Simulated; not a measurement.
**Ta$_{2}$Si: single-point calculation**

The run: single-point calculation of Ta$_{2}$Si (I4/mcm, 6 atoms in the cell). Method and program: DFT PBEsol, scalar-relativistic, plane waves, PAW, no spin polarisation.

The structure derives from a Materials Project entry. Figures and captions count atoms from 1; the log counts them from 0 in places.

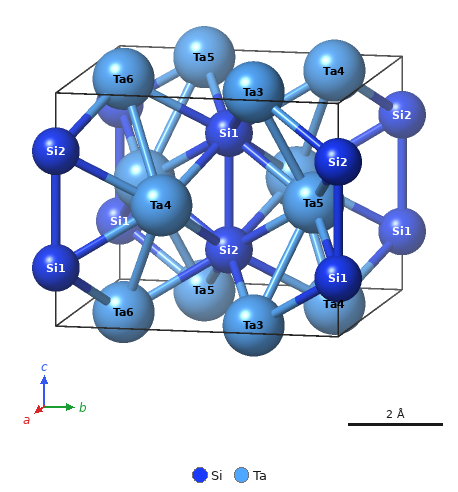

The structure (ball-and-stick view of the cell 2 times as large as that of the calculation, set on its symmetry axes, seen slightly off an axis; atoms are numbered from 1 in the order of the input). An atom can appear more than once, as a periodic image.

### Key numbers

| quantity | value |
| --- | --- |
| outcome | converged |
| space group (tolerance 0.01 Å) | I4/mcm (140) |
| electrons treated | 60 |
| free energy | −40472.6156 eV |
| Fermi energy | 17.384 eV |
| gap on the k-point mesh | none (metallic) |
| pressure | −3.07 GPa |
| largest force (length of the vector) | 0.078 eV/Å |
| hardware | 4 threads of Arm Neoverse V2, 24 GiB of memory available, shared host |
| wall time | 2.1 s (CPU time 6 s) |
| peak memory | 0.42 GiB |

### Remarks

Spin–orbit coupling is left out, which matters for Ta.

### The input
```yaml
crystal:
  lattice:
    - [-3.0877628585, 3.0877628585, 2.5236411492]
    - [3.0877628585, -3.0877628585, 2.5236411492]
    - [3.0877628585, 3.0877628585, -2.5236411492]
  atoms:
    - { symbol: Si, position: [0.25, 0.25, 0.0] }
    - { symbol: Si, position: [0.75, 0.75, 0.0] }
    - { symbol: Ta, position: [0.66359321, 0.83640679, 0.5] }
    - { symbol: Ta, position: [0.83640679, 0.33640679, 0.17281358] }
    - { symbol: Ta, position: [0.33640679, 0.16359321, 0.5] }
    - { symbol: Ta, position: [0.16359321, 0.66359321, 0.82718642] }
basis:
  ecutwfc: 420
kpoints:
  mp_grid: { grid: [6, 6, 6] }
hamiltonian:
  xc: pbesol
scf:
  occupations: { method: gaussian, width: 0.1 }
output:
  forces: true
  stress: true
  eigenvalues: true
```

Run as:
```bash
dft run input.yaml --threads 4 --pin off --max-ram 9216MiB --backend cpu --events-out ev --progress --plain --runs-dir out
```

### Output
```
Engine: dft, aarch64-unknown-linux-gnu
Pseudopotentials: kind: paw
Pseudopotential: Si, paw, valence charge 4, recommended cutoff 420 eV (normal), Si.paw
Pseudopotential: Ta, paw, valence charge 13, recommended cutoff 420 eV (normal), Ta.paw
Functional definition: PBEsol
  exchange = pbesol_x
  correlation = pbesol_c
Crystal: 6 atoms, lattice volume = 96.244 Å³
Basis set: ecut = 420 eV, 1945 PW (Γ), exchange–correlation on 72×72×72 points (8 copies of the dense FFT grid, shifted against one another)
Bands: 36, of which v1, the nominal top of the filled ones, is band 30 counted from 1 (29 counted from 0)
Symmetry: 16 space group operations
Space group: I4/mcm (ITA 140), of the structure as read, at distance tolerance 4.6e-5 Å
k-points: 30 of 216
Non-local potential: Si, projectors of the file, l = 0: 2, l = 1: 2, l = 2: 2
Non-local potential: Ta, projectors of the file, l = 0: 3, l = 1: 2, l = 2: 2, l = 3: 1
PAW form: soft (Blöchl's): semilocal exchange-correlation on the pseudo side does not see the compensation charge
PAW frozen core: Si, regenerated for the run's functional, and the local potential with it (the file was generated under x = pbe(κ = 0.804, μ = 0.2195149727645171), c = pbe(β = 0.06672455060314922))
PAW frozen core: Ta, regenerated for the run's functional, and the local potential with it (the file was generated under x = pbe(κ = 0.804, μ = 0.2195149727645171), c = pbe(β = 0.06672455060314922))
PAW one-centre angular grid: Si, 110 points (default); XC on 64 Gauss nodes
PAW one-centre angular grid: Ta, 590 points (default); XC on 64 Gauss nodes
Initial density: superposition of atomic densities (neutral atoms: chi_scale 0, normalization atom), corrected by the library's trained network
Initial wavefunctions: pseudopotential atomic-orbital guess
Functional: x = pbesol(κ = 0.804, μ = 0.12345679012345678), c = pbesol(β = 0.046)
SCF iter   1: F=—  HF=-40472.617679 eV  |F-HF|=—  |Δ(HF+E_count)|=         —  Δρ=3.58e-3  dr2=1.01e-2  ethr=1.77e-3  ⟨swp⟩=5.7  Hψ=4549  notcnv=0
preconditioner: auto → Kerker (q_TF=auto, 2.522 Å⁻¹)  [metal: Δε(μ)=0.043 eV  Ē_g=5.434 eV  σ=0.100 eV  W_gap=0.23  n_scr=18 (ndim 8)  ℏωp=20.0 eV  f_vac=0.000  D(μ)=2.34/eV (n_scr^D=16)]
SCF iter   2: F=—  HF=-40472.616141 eV  |F-HF|=—  |Δ(HF+E_count)|=   1.54e-3  Δρ=2.09e-3  dr2=3.13e-3  ethr=1.69e-5  ⟨swp⟩=2.4  Hψ=1910  notcnv=0
SCF iter   3: F=—  HF=-40472.615623 eV  |F-HF|=—  |Δ(HF+E_count)|=   5.19e-4  Δρ=2.64e-4  dr2=9.44e-5  ethr=5.22e-6  ⟨swp⟩=2.0  Hψ=1455  notcnv=0
SCF iter   4: F=—  HF=-40472.615603 eV  |F-HF|=—  |Δ(HF+E_count)|=   1.93e-5  Δρ=7.65e-5  dr2=5.91e-6  ethr=1.57e-7  ⟨swp⟩=2.0  Hψ=1457  notcnv=0
SCF iter   5: F=—  HF=-40472.615602 eV  |F-HF|=—  |Δ(HF+E_count)|=   1.35e-6  Δρ=1.02e-5  dr2=1.01e-7  ethr=9.84e-9  ⟨swp⟩=2.0  Hψ=1470  notcnv=0
SCF iter   6: F=-40472.615602 eV  HF=-40472.615602 eV  |F-HF|=1.13e-9  |Δ(HF+E_count)|=   1.12e-8  Δρ=1.82e-6  dr2=2.93e-9  ethr=1.67e-10  ⟨swp⟩=8.1  Hψ=4143  notcnv=0
SCF 1 converged in 6 iterations: F = -40472.615602 eV  dr2 = 2.93e-9
  greatest PAW one-centre occupation: 1.000 electrons in one spin orbital (limit 2), on the Ta atom at site 5 (counted from 0), in its partial waves of l = 0
SCF converged after 6 iterations
Free energy (F): -40472.615602 eV
Harris-Foulkes:  -40472.615602 eV  (|F-HF|=1.13e-9)
Internal energy: -40472.603156 eV  (E = F + TS)
E sigma→0 (E₀):  -40472.609379 eV
Entropy (-TS):   -0.012446 eV (-2.074 meV/atom)
Fermi energy:    17.384437 eV
--- Per-component energies (eV) ---
  E_band       = -425.115114
  E_kinetic    = 1552.933366
  E_local      = -2498.130891  (includes V_loc(G=0)·N_el)
  E_nonlocal   = 119.133714
  E_hartree    = 891.500128
  E_xc         = -982.575173
  E_vxc        = -915.707876  (∫ρ·V_xc dr)
  E_paw        = -34088.290584  (= ΣΔE_a)
  E_vpaw       = -466.345132  (= ΣTr[D̂ρ^β])
  E_aug_tail   = 0.000590  (compensation charges beyond the density's cutoff)
  E_ewald      = -5468.092014
  E_core_change = 0.917707  (= ΣΔE_core)
  E_smearing   = -0.012446  (= −TS)
  E_closure    = -0.000000  (closes the sum)
  Σ components = -40472.615602   (vs F -40472.615602, Δ=0.00e0)
--- Forces (eV/Å), atoms counted from 1 ---
  atom   1  Si     0.00000000     0.00000000     0.00000000
  atom   2  Si     0.00000000    -0.00000000     0.00000000
  atom   3  Ta     0.05491221    -0.05491221    -0.00000000
  atom   4  Ta     0.05491221     0.05491221     0.00000000
  atom   5  Ta    -0.05491221     0.05491221    -0.00000000
  atom   6  Ta    -0.05491221    -0.05491221     0.00000000
  max |Σ_I F_I| component: 4.16e-17 eV/Å
--- Stress (GPa, compression-positive) ---
       -3.620493       0.000000      -0.000000
        0.000000      -3.620493      -0.000000
        0.000000       0.000000      -1.958631
  P = ⅓ Tr σ = -3.0665 GPa (-30.665 kbar)
--- Band table (eV; the first three rows and the last of 30) ---
  k-point 0: bands = ["-50.3282", "-50.2902", "-50.2483", "-50.2483", "-17.0463", "-17.0463", "-17.0265", "-16.9804", "-16.9804", "-16.9500", "-16.9434", "-16.8417", "-16.6968", "-16.4519", "-16.4430", "-16.4430", "5.3831", "9.9785", "12.4548", "12.6515", "13.1462", "13.1462", "14.9143", "14.9143", "14.9158", "14.9158", "14.9705", "15.4162", "17.5863", "17.6649", "18.3625", "18.7301", "18.7301", "18.9743", "18.9743", "19.0706"]
  k-point 1: bands = ["-50.3245", "-50.2900", "-50.2522", "-50.2483", "-17.0777", "-17.0459", "-17.0058", "-16.9952", "-16.9810", "-16.9329", "-16.9110", "-16.8570", "-16.6622", "-16.4799", "-16.4600", "-16.4447", "5.6086", "10.1279", "11.7894", "12.0091", "13.6089", "13.7326", "14.6476", "14.6577", "14.9022", "14.9367", "15.1326", "15.3253", "17.2224", "17.7697", "18.0688", "18.1127", "18.3731", "19.3317", "19.7738", "19.9575"]
  k-point 2: bands = ["-50.3162", "-50.2882", "-50.2623", "-50.2483", "-17.0679", "-17.0466", "-17.0295", "-16.9897", "-16.9821", "-16.9312", "-16.8703", "-16.8614", "-16.5941", "-16.5540", "-16.4856", "-16.4485", "6.1561", "10.4871", "10.7197", "11.5449", "13.5606", "14.0171", "14.0571", "14.5962", "14.7889", "15.1313", "15.3742", "15.4784", "17.5344", "17.5853", "17.6451", "17.6577", "18.2316", "19.8765", "20.3775", "20.9146"]
  k-point 29: bands = ["-50.2843", "-50.2843", "-50.2744", "-50.2721", "-17.1898", "-17.1592", "-17.0163", "-16.9538", "-16.9538", "-16.8569", "-16.8036", "-16.7217", "-16.5769", "-16.5769", "-16.5299", "-16.5299", "7.4346", "10.2535", "11.0896", "11.0896", "11.6915", "13.7904", "13.7904", "14.1555", "15.1770", "15.9961", "16.3829", "16.4089", "16.4089", "16.4298", "17.1773", "17.6542", "18.1424", "18.1424", "20.1288", "20.8735"]
```

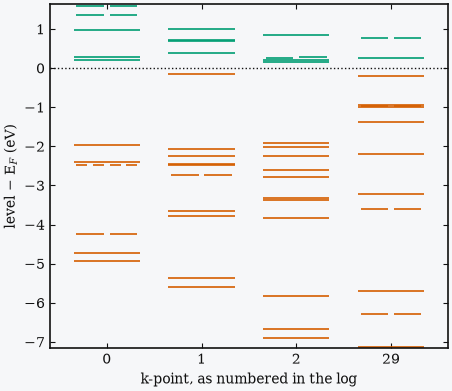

Kohn–Sham levels near the Fermi level (dotted) at the few k-points that the log prints; levels within 0.02 eV of each other stand side by side. The system is metallic on the full mesh.
